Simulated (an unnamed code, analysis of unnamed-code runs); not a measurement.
# Mg2TiO4 (Imma), V_Mg hop (3.5 Å): attempt frequency at charge −2, part 2 of 2

Aim: the prefactor of a hop in Mg2TiO4 (Imma) (V_Mg hop (3.5 Å), charge −2) from the modes of the moving atom at the start and at the top of a path found beforehand. Model: a cell of 56 host atoms with 1 Mg taken out.

unnamed code; plane-wave PAW DFT, PBEsol; finite-difference force constants of the moving atom alone.

So far. Step 2 (Vibrations of the moving atom at the start point): The three modes are 322, 365 and 375 cm⁻¹: all real, a minimum for this atom with the others held.

## 3. Vibrations of the moving atom at the top of the path

The same at the top, where the mode along the path should be imaginary.

qm2.top.modes/input.yaml

```yaml
crystal:
  lattice:
    - [5.93160526, 5.95895149, 0.0]
    - [-5.93160526, 5.95895149, 0.0]
    - [0.0, 0.0, 8.47824647]
  atoms:
    - { symbol: Mg, position: [0.36209858, 0.37972316, 0.14117224] }
    - { symbol: Mg, position: [0.36927737, 0.87151298, 0.63624125] }
[... 1 atom line left out ...]
    - { symbol: Mg, position: [0.87005017, 0.88909418, 0.12806209] }
[... 3 atom lines left out ...]
    - { symbol: Mg, position: [-0.00146298, 0.24066079, 0.24699702] }
[... 4 atom lines left out ...]
    - { symbol: Mg, position: [-0.03922284, 0.62949594, 0.33951163] }
[... 5 atom lines left out ...]
    - { symbol: Ti, position: [0.73064762, 0.76706924, 0.51301269] }
[... 1 atom line left out ...]
    - { symbol: Ti, position: [-0.00784936, 0.48308761, -0.00557296] }
[... 3 atom lines left out ...]
    - { symbol: O, position: [0.00766004, 0.73510403, 1.0036934] }
[... 5 atom lines left out ...]
    - { symbol: O, position: [0.74907046, 0.52514921, 0.5049894] }
[... 7 atom lines left out ...]
    - { symbol: O, position: [0.76237229, 0.75427204, 0.28344534] }
[... 2 atom lines left out ...]
    - { symbol: O, position: [0.76134522, 0.23543037, 0.22142853] }
[... 3 atom lines left out ...]
    - { symbol: O, position: [0.76627262, 0.48332522, -0.01038725] }
[... 3 atom lines left out ...]
    - { symbol: O, position: [1.02266019, 0.46880395, 0.20788826] }
[... 4 atom lines left out ...]
    - { symbol: O, position: [0.98275252, 0.76974293, 0.51522579] }
  symmetry: { detect: false }
total_charge: -2
basis:
  ecutwfc: 420
  xc_grid: 2
hamiltonian:
  xc: pbesol
kpoints:
  mp_grid: { grid: [1, 1, 1], shift: [0.25, 0.25, 0.25] }
scf:
  occupations: { method: fixed }
  max_iter: 150
phonons:
  supercell: [1, 1, 1]
  displaced_sites: [12]
  amplitude: 0.02
```

Run with:

```
$ dft run input.yaml --threads 4 --pin off --max-ram 14131MiB --backend cpu --events-out ev --progress --plain --runs-dir out
```

Numbers of over 12 decimals in the logs are rounded to 6 here.

Output:

```text
[...]
Crystal: 55 atoms, lattice volume = 599.347 Å³
Basis set: ecut = 420 eV, 11701 PW (Γ), exchange–correlation on 120×120×120 points (8 copies of the dense FFT grid, shifted against one another)
Bands: 275, of which v1, the nominal top of the filled ones, is band 220 counted from 1 (219 counted from 0)
Symmetry: 1 space group operations
k-points: 1
[...]
SCF iter   1: F=—  HF=-66477.957032 eV  |F-HF|=—  |Δ(HF+E_count)|=         —  Δρ=2.09e-2  dr2=1.79e0  ethr=1.77e-3  ⟨swp⟩=4.0  Hψ=952  notcnv=0  defer=51
[...]
SCF iter  15: F=-66477.290514 eV  HF=-66477.290514 eV  |F-HF|=1.60e-10  |Δ(HF+E_count)|=  5.38e-10  Δρ=2.99e-7  dr2=5.52e-10  ethr=1.00e-12  ⟨swp⟩=12.0  Hψ=1352  notcnv=0
SCF 1 converged in 15 iterations: F = -66477.290514 eV  dr2 = 5.52e-10
[...]
SCF iter  13: F=-66477.287244 eV  HF=-66477.287244 eV  |F-HF|=0.00e0  |Δ(HF+E_count)|=  1.46e-11  Δρ=3.30e-8  dr2=6.31e-12  ethr=1.00e-12  ⟨swp⟩=4.0  Hψ=762  notcnv=0
SCF 2 converged in 13 iterations: F = -66477.287244 eV  dr2 = 6.31e-12
[...]
SCF iter   8: F=-66477.286978 eV  HF=-66477.286978 eV  |F-HF|=0.00e0  |Δ(HF+E_count)|=  2.91e-11  Δρ=8.01e-8  dr2=3.78e-11  ethr=1.00e-12  ⟨swp⟩=3.0  Hψ=873  notcnv=0
SCF 3 converged in 8 iterations: F = -66477.286978 eV  dr2 = 3.78e-11
[...]
SCF iter  12: F=-66477.289853 eV  HF=-66477.289853 eV  |F-HF|=7.28e-11  |Δ(HF+E_count)|=  1.02e-10  Δρ=1.19e-7  dr2=8.99e-11  ethr=1.00e-12  ⟨swp⟩=4.0  Hψ=869  notcnv=0
SCF 4 converged in 12 iterations: F = -66477.289853 eV  dr2 = 8.99e-11
[...]
SCF iter   8: F=-66477.289789 eV  HF=-66477.289789 eV  |F-HF|=4.37e-11  |Δ(HF+E_count)|=  5.82e-11  Δρ=1.16e-7  dr2=9.06e-11  ethr=1.00e-12  ⟨swp⟩=4.0  Hψ=870  notcnv=0
SCF 5 converged in 8 iterations: F = -66477.289789 eV  dr2 = 9.06e-11
[...]
SCF iter  12: F=-66477.287603 eV  HF=-66477.287603 eV  |F-HF|=7.28e-11  |Δ(HF+E_count)|=  5.82e-11  Δρ=1.24e-7  dr2=9.94e-11  ethr=1.00e-12  ⟨swp⟩=4.0  Hψ=865  notcnv=0
SCF 6 converged in 12 iterations: F = -66477.287603 eV  dr2 = 9.94e-11
[...]
SCF iter   8: F=-66477.287560 eV  HF=-66477.287560 eV  |F-HF|=1.46e-11  |Δ(HF+E_count)|=  2.91e-11  Δρ=7.94e-8  dr2=3.62e-11  ethr=1.00e-12  ⟨swp⟩=3.0  Hψ=875  notcnv=0
SCF 7 converged in 8 iterations: F = -66477.287560 eV  dr2 = 3.62e-11
SCF converged after 15 iterations
Free energy (F): -66477.290514 eV
[...]
Internal energy: -66477.290514 eV  (E = F + TS)
E sigma→0 (E₀):  -66477.290514 eV
Fermi energy:    6.830513 eV
[...]
--- Forces (eV/Å), atoms counted from 1 ---
  atom   1  Mg     0.00071779    -0.00137794    -0.00152710
  atom   2  Mg    -0.00132235     0.00065591    -0.00320809
  [... 5 atoms left out ...]
  atom   8  Mg    -0.00033489     0.00092307     0.00321953
  [... 4 atoms left out ...]
  atom  13  Mg     0.00602678     0.00199570     0.00196853
  [... 5 atoms left out ...]
  atom  19  Ti    -0.00027927    -0.00400455    -0.00978024
  [... 1 atom left out ...]
  atom  21  Ti     0.01403222    -0.00907025     0.00813373
  [... 3 atoms left out ...]
  atom  25  O     -0.00259305     0.00574692    -0.00145999
  [... 5 atoms left out ...]
  atom  31  O     -0.00064533    -0.00532666     0.00259244
  [... 7 atoms left out ...]
  atom  39  O      0.00783495     0.00292823    -0.00181210
  [... 6 atoms left out ...]
  atom  46  O     -0.00149259    -0.00094355    -0.00070212
  [... 3 atoms left out ...]
  atom  50  O     -0.01213213     0.00050475    -0.00521253
  [... 4 atoms left out ...]
  atom  55  O      0.00333788    -0.00371850     0.00015735
  max |Σ_I F_I| component: 2.37e-5 eV/Å
--- Band table (eV) ---
[...]
transpose residual: 3.6e-3 eV/Å²
[...]
frequencies among the named sites at Γ of the cell (cm⁻¹): -32.09 261.05 571.08
  unstable modes among the named sites: 1
  frequencies as built, with no sum rule (cm⁻¹): -32.07 261.06 571.08
  zero-point energy: 0.051586 eV/cell   skipped modes (ω ≤ 0): 1, of them read as no rigid motion or as one in doubt: 1 (1.000e0 modes/cell left out, lowest -32.09 cm⁻¹)
[...]
```

The job ended after 78 s (4 threads of Arm Neoverse V1, shared host; peak memory 1.2 GiB; 4.9 min of CPU time).

This step gave:

* free energy: -66477.2905 eV
* frequencies of moving atom: -32.09, 261.1, 571.1 cm⁻¹ (negative: imaginary)

The three modes are 32i, 261 and 571 cm⁻¹: one imaginary, a saddle of first order for this atom with the others held.

## 4. Attempt frequency and hop rate

Analysis of the runs above: harmonic transition-state theory from the moving atom's modes alone (Vineyard), PBEsol.

It gives:

```
attempt frequency : 8.863 THz
```

The hop rate by temperature:

```tsv
temperature (K)	hop rate (1/s)
200	1.5e-24
300	2.8e-12
400	3.7e-6
600	4.95
800	5725
1000	3.9e5
```

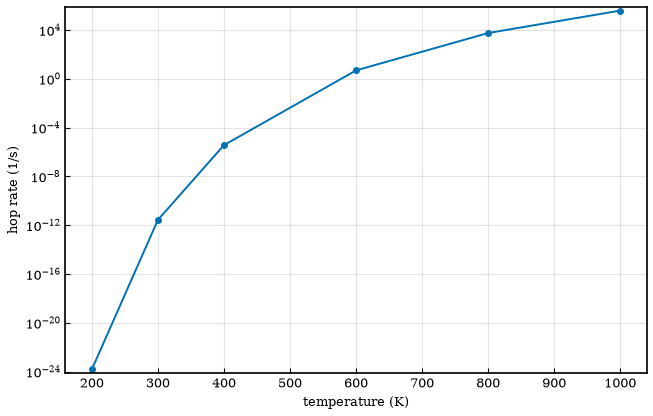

Hop rate against temperature.

## 5. What came out

| Item | Value |
| --- | --- |
| attempt frequency (attempt frequency and hop rate) | 8.86 THz |

The attempt frequency, the product of the three frequencies at the start over that of the two real ones at the top (Vineyard), is 8.9 THz. With the barrier of 1.46 eV it gives 4.9e+00 hops a second at 600 K along this one path; equivalent neighbouring sites multiply that. The host's atoms were held, though they move along the path too, so the prefactor is rough. Limits: one k-point off the zone centre stands for the whole zone; periodic copies of the defect are only 8.4 Å apart.

[Logs are printed without paths, hosts, clocks, repeated set-up lines and the standing remarks that a program may print on its own settings, such as how far it seeks lower states.]

[Hosts, paths, dates, database ids (printed as entryN), source tags and the programs' standing remarks are cut or masked in the printed files.]
